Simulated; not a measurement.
**Run report: Bi, single-point calculation**

The run: single-point calculation of Bi (R-3m, 2 atoms in the cell). Method and program: DFT PBEsol, scalar-relativistic, plane waves, PAW, no spin polarisation.

The structure derives from an entry of the Crystallography Open Database. It belongs to a series of runs on one base structure; here: strain -0.030 along x and y, +0.015 along z, atoms carried along. Figures and captions count atoms from 1; the log counts them from 0 in places.

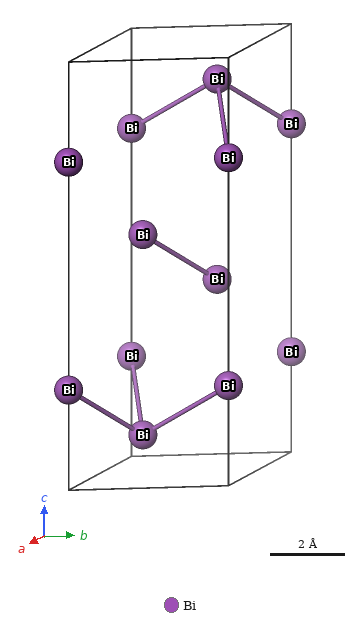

Fig. 1: The structure as given in the input (ball-and-stick view of the cell 3 times as large as that of the calculation, set on its symmetry axes, seen slightly off an axis). An atom can appear more than once, as a periodic image. Near neighbours in the periodic cell (some may lie outside the picture): Bi has 3 Bi at 3.02 Å.

## The input
```yaml
crystal:
  lattice:
    - [2.204809688, 1.2729474669, 4.01331]
    - [-2.204809688, 1.2729474669, 4.01331]
    - [0.0, -2.5458949338, 4.01331]
  atoms:
    - { symbol: Bi, position: [0.23389, 0.23389, 0.23389] }
    - { symbol: Bi, position: [0.76611, 0.76611, 0.76611] }
basis:
  ecutwfc: 420
kpoints:
  mp_grid: { grid: [12, 12, 12] }
hamiltonian:
  xc: pbesol
scf:
  occupations: { method: gaussian, width: 0.15 }
output:
  forces: true
  stress: true
  eigenvalues: true
  write_density: true
  write_potential: true
  elf: true
  volumetric_format: npy
```

Launched with:
```bash
dft run input.yaml --threads 1 --pin off --max-ram 2560MiB --backend cpu --events-out ev --progress --plain --runs-dir out
```

## What the program printed
```
Engine: dft, aarch64-unknown-linux-gnu
Pseudopotentials: kind: paw
Pseudopotential: Bi, paw, valence charge 15, recommended cutoff 420 eV (normal), Bi.paw
Functional definition: PBEsol
  exchange = pbesol_x
  correlation = pbesol_c
Crystal: 2 atoms, lattice volume = 67.583 Å³
Basis set: ecut = 420 eV, 1315 PW (Γ), exchange–correlation on 64×64×64 points (8 copies of the dense FFT grid, shifted against one another)
Bands: 19, of which v1, the nominal top of the filled ones, is band 15 counted from 1 (14 counted from 0)
Symmetry: 12 space group operations
Space group: R-3m (ITA 166), of the structure as read, at distance tolerance 4.1e-5 Å
k-points: 189 of 1728
Non-local potential: Bi, projectors of the file, l = 0: 2, l = 1: 2, l = 2: 2, l = 3: 2
PAW form: soft (Blöchl's): semilocal exchange-correlation on the pseudo side does not see the compensation charge
PAW frozen core: Bi, regenerated for the run's functional, and the local potential with it (the file was generated under x = pbe(κ = 0.804, μ = 0.2195149727645171), c = pbe(β = 0.06672455060314922))
PAW one-centre angular grid: Bi, 590 points (default); XC on 64 Gauss nodes
Initial density: superposition of atomic densities (neutral atoms: chi_scale 0, normalization atom), corrected by the library's trained network
Initial wavefunctions: pseudopotential atomic-orbital guess
Functional: x = pbesol(κ = 0.804, μ = 0.12345679012345678), c = pbesol(β = 0.046)
SCF iter   1: F=—  HF=-24483.975600 eV  |F-HF|=—  |Δ(HF+E_count)|=         —  Δρ=1.77e-3  dr2=2.38e-3  ethr=1.77e-3  ⟨swp⟩=5.6  Hψ=16289  notcnv=0
preconditioner: auto → Kerker (q_TF=auto, 2.383 Å⁻¹)  [metal: Δε(μ)=0.112 eV  Ē_g=20.385 eV  σ=0.150 eV  W_gap=0.40  n_scr=14 (ndim 8)  ℏωp=24.7 eV  f_vac=0.002  D(μ)=0.26/eV (n_scr^D=0)]
SCF iter   2: F=—  HF=-24483.974891 eV  |F-HF|=—  |Δ(HF+E_count)|=   7.09e-4  Δρ=1.03e-3  dr2=8.77e-4  ethr=7.94e-6  ⟨swp⟩=3.0  Hψ=8425  notcnv=0
SCF iter   3: F=—  HF=-24483.974691 eV  |F-HF|=—  |Δ(HF+E_count)|=   2.00e-4  Δρ=2.84e-4  dr2=5.63e-5  ethr=2.92e-6  ⟨swp⟩=2.0  Hψ=6429  notcnv=0
SCF iter   4: F=—  HF=-24483.974667 eV  |F-HF|=—  |Δ(HF+E_count)|=   2.43e-5  Δρ=1.13e-4  dr2=1.87e-5  ethr=1.88e-7  ⟨swp⟩=2.0  Hψ=6220  notcnv=0
SCF iter   5: F=—  HF=-24483.974666 eV  |F-HF|=—  |Δ(HF+E_count)|=   7.67e-7  Δρ=6.15e-5  dr2=4.81e-6  ethr=6.25e-8  ⟨swp⟩=1.0  Hψ=3591  notcnv=0
SCF iter   6: F=—  HF=-24483.974666 eV  |F-HF|=—  |Δ(HF+E_count)|=   3.27e-7  Δρ=2.13e-5  dr2=4.76e-7  ethr=1.60e-8  ⟨swp⟩=2.1  Hψ=4171  notcnv=0
SCF iter   7: F=-24483.974666 eV  HF=-24483.974666 eV  |F-HF|=2.14e-8  |Δ(HF+E_count)|=   6.48e-8  Δρ=5.58e-6  dr2=2.81e-8  ethr=3.33e-10  ⟨swp⟩=10.6  Hψ=29739  notcnv=0
SCF 1 converged in 7 iterations: F = -24483.974666 eV  dr2 = 2.81e-8
  Residual-converged pass: ⟨swp⟩=1.0  Hψ=4350  notcnv=0  max |occ|·‖R‖ = 7.1e-9 eV (tolerance 1.0e-8 eV)  dr2=2.81e-8  dr2_onsite=3.92e-9  max |Δocc| = 5.9e-10
  greatest PAW one-centre occupation: 0.987 electrons in one spin orbital (limit 2), on the Bi atom at site 1 (counted from 0), in its partial waves of l = 2
```

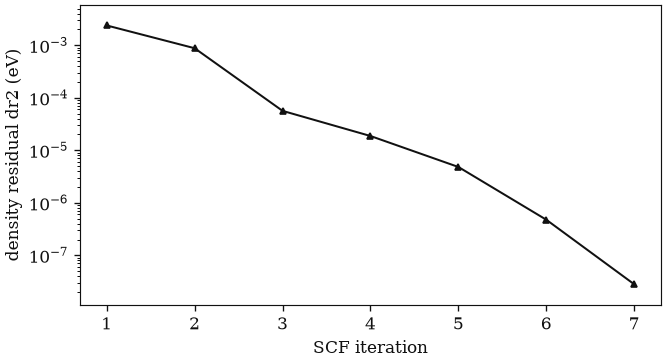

Fig. 2: Convergence of the self-consistent field: density residual dr2 against the SCF iteration. The residual falls at every step.

```
SCF converged after 7 iterations
Free energy (F): -24483.974666 eV
Harris-Foulkes:  -24483.974666 eV  (|F-HF|=2.14e-8)
Internal energy: -24483.971824 eV  (E = F + TS)
E sigma→0 (E₀):  -24483.973245 eV
Entropy (-TS):   -0.002841 eV (-1.421 meV/atom)
Fermi energy:    10.249661 eV
--- Per-component energies (eV) ---
  E_band       = -204.867041
  E_kinetic    = 606.850617
  E_local      = -3062.814730  (includes V_loc(G=0)·N_el)
  E_nonlocal   = 1122.889455
  E_hartree    = 995.696126
  E_xc         = -300.812170
  E_vxc        = -288.717015  (∫ρ·V_xc dr)
  E_paw        = -21019.158631  (= ΣΔE_a)
  E_vpaw       = -574.475000  (= ΣTr[D̂ρ^β])
  E_aug_tail   = -0.000919  (compensation charges beyond the density's cutoff)
  E_ewald      = -2826.801078
  E_core_change = 0.179504  (= ΣΔE_core)
  E_smearing   = -0.002841  (= −TS)
  E_closure    = 0.000000  (closes the sum)
  Σ components = -24483.974666   (vs F -24483.974666, Δ=0.00e0)
--- Forces (eV/Å), atoms counted from 1 ---
  atom   1  Bi     0.00000000     0.00000000     0.28977809
  atom   2  Bi    -0.00000000    -0.00000000    -0.28977809
  max |Σ_I F_I| component: 0.00e0 eV/Å
--- Stress (GPa, compression-positive) ---
        2.529690      -0.000000      -0.000000
       -0.000000       2.529690       0.000000
       -0.000000      -0.000000       1.023939
  P = ⅓ Tr σ = 2.0278 GPa (20.278 kbar)
--- Band table (eV; the first three rows and the last of 189) ---
  k-point 0: bands = ["-12.7745", "-12.7745", "-12.5967", "-12.5967", "-12.5864", "-12.3805", "-12.3695", "-12.3695", "-12.2305", "-12.2305", "-3.2173", "2.8508", "8.3000", "9.0827", "9.0827", "12.7163", "13.2047", "13.2047", "15.7272"]
  k-point 1: bands = ["-12.7689", "-12.7670", "-12.5944", "-12.5922", "-12.5825", "-12.3838", "-12.3731", "-12.3718", "-12.2393", "-12.2364", "-3.1468", "2.6880", "8.3543", "9.0307", "9.0649", "12.6618", "12.8406", "13.0427", "15.4694"]
  k-point 2: bands = ["-12.7528", "-12.7449", "-12.5888", "-12.5789", "-12.5702", "-12.3949", "-12.3837", "-12.3777", "-12.2643", "-12.2532", "-2.9368", "2.2366", "8.4623", "8.9607", "9.0222", "12.0109", "12.4892", "12.6309", "15.1589"]
  k-point 188: bands = ["-12.6787", "-12.6787", "-12.5599", "-12.5599", "-12.5445", "-12.4182", "-12.3999", "-12.3999", "-12.3374", "-12.3374", "-2.0134", "0.1331", "9.4747", "9.7037", "9.7037", "11.0564", "11.0564", "11.1728", "16.9955"]
```

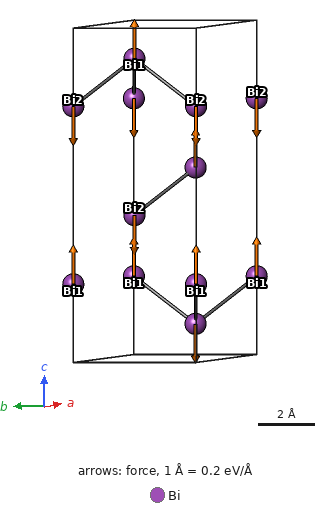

Fig. 3: Forces on the atoms as orange arrows (ball-and-stick view of the cell 3 times as large as that of the calculation, set on its symmetry axes, seen at an oblique angle; atoms are numbered from 1 in the order of the input). The largest act on Bi1, Bi2 (0.29 eV/Å). The geometry is not a stationary point of this energy.

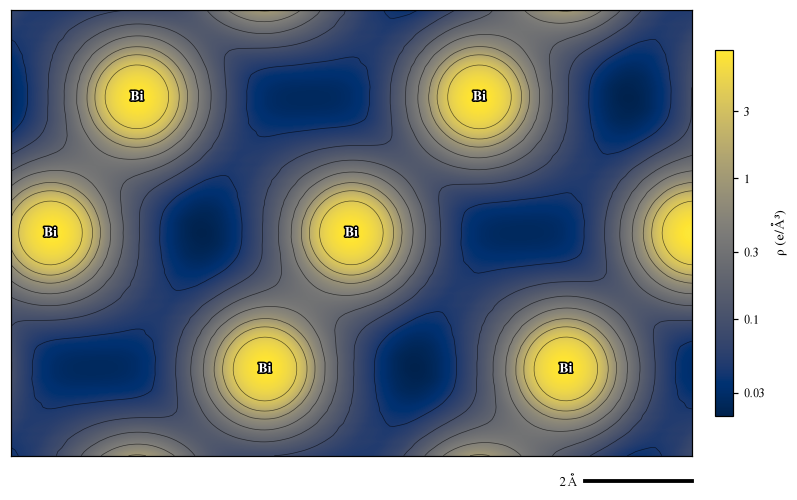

Fig. 4: Valence pseudo-density on the (110) plane of the conventional cell. Atoms in the plane: Bi. Bi–Bi (3.02 Å): the density is about 0.31 e/Å³ at the midpoint. Away from the nuclei the density in this plane falls to 0.02 e/Å³ at its lowest. In a PAW calculation such maps are meaningful between the atoms, not at the nuclei.

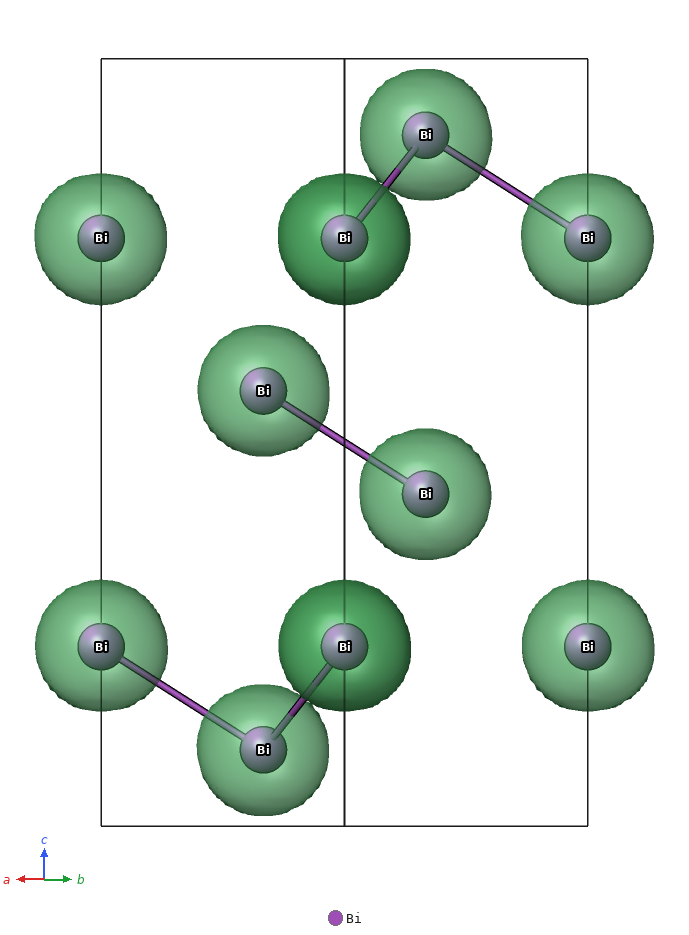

Fig. 5: Isosurface of the valence pseudo-density at 0.6 e/Å³ (green), seen along [110]. Sticks mark near contacts. The outline is the cell set on symmetry axes. At this value the density breaks into separate islands; it holds about 70 % of the electrons treated as valence (semicore included). It is pinched off along the Bi–Bi (3.02 Å) contacts. On the grid the lowest density along these lines, outside the cores, is 0.31 e/Å³ (Bi–Bi, 3.02 Å).

## Key numbers

| quantity | value |
| --- | --- |
| outcome | converged |
| space group (tolerance 0.01 Å) | R-3m (166) |
| electrons treated | 30 |
| free energy | −24483.9747 eV |
| Fermi energy | 10.250 eV |
| gap on the k-point mesh | none (metallic) |
| pressure | 2.03 GPa |
| largest force (length of the vector) | 0.290 eV/Å |
| hardware | 1 thread of Arm Neoverse V1, 24 GiB of memory available, shared host |
| wall time | 19 s |
| peak memory | 0.45 GiB |

## Notes

Spin–orbit coupling is left out, which matters for Bi.
